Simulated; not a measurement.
# AlAs (F-43m): free strain along [111] against strain, fitted and tested on a withheld row

System: AlAs (F-43m), 1 Al and 1 As in the cell. From the study “AlAs (F-43m): modes against biaxial strain in the (111) plane”.

Method: DFT PBE, scalar-relativistic, plane waves, PAW; PAW set soft_1. Settings shared by all rows: cutoff 420 eV. Only the zone centre was solved, so an instability at another wavevector cannot show here.

Stress is positive in compression; energies are extrapolated to zero smearing, and E0 is that at rest; the axis is the normal of the plane; the edges not held and the atoms are relaxed in each cell.

Computed values, one withheld:

```csv
strain (%),free strain along [111] (%)
-4,2.090
-3,1.545
-2,1.014
-1,0.500
0,0.000
1,-0.474
2,-0.936
3,?
4,-1.794
```

Q: Choose a law, fit it, and give the withheld free strain along [111] (strain = 3 %).

**Law.** A free edge answers a strain in proportion at first, so a cubic holds the ratio and its change. In symbols, y = c0 + c1 x + c2 x² + c3 x³, both in %, with free strain along [111] in %.

**Fit.** Least squares on 8 rows gives c0 = 0.0026229, c1 = -0.48799, c2 = 0.0091017 and c3 = 1.5324e-4.

```csv
strain (%),computed,fit,computed − fit
-4,2.090,2.0904,-0.0004
-3,1.545,1.5444,0.0006
-2,1.014,1.0138,0.0002
-1,0.500,0.4996,0.0004
0,0.000,0.0026,-0.0026
1,-0.474,-0.4761,0.0021
2,-0.936,-0.9357,-0.0003
4,-1.794,-1.7939,-0.0001
```

At zero strain the ratio is −c1 = 0.488, the biaxial relaxation ratio of this plane.

**Prediction.** At strain = 3 % the law predicts -1.3753 %. The computed value is -1.375 %, within one unit of its last digit of the prediction. The row lies between fitted rows, so this is an interpolation. The miss is of the size of the rounding of the printed values.

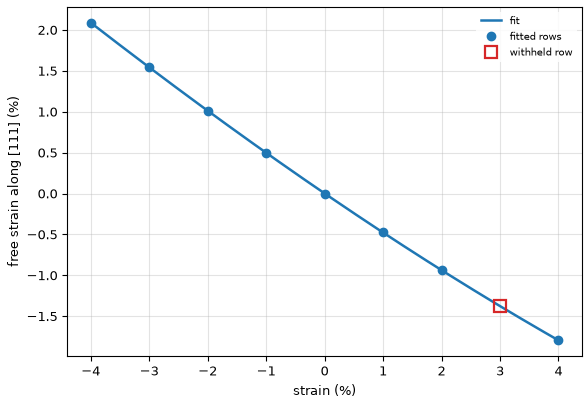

The rows, the fitted law and the withheld row.

Measured cost of this study's runs, whether or not they are used above (PBE, AlAs, 2 atoms, cutoff 420 eV), all on 4 threads of Intel Xeon Platinum 8375C at 2.90GHz (Ice Lake), shared host:

| run | k-mesh | runs | wall time |
| --- | --- | --- | --- |
| cell relaxation | 8×8×8 | 1 | 2.3 s |
| cell relaxation | 12×12×12 | 9 | 2.2 to 12 s each |
| DFPT phonons | 12×12×12 | 9 | 27 to 48 s each |

[Logs are printed without paths, hosts, clocks, repeated set-up lines and the standing remarks that a program may print on its own settings, such as how far it seeks lower states.]

[Hosts, paths, dates, database ids (printed as entryN), source tags and the programs' standing remarks are cut or masked in the printed files.]
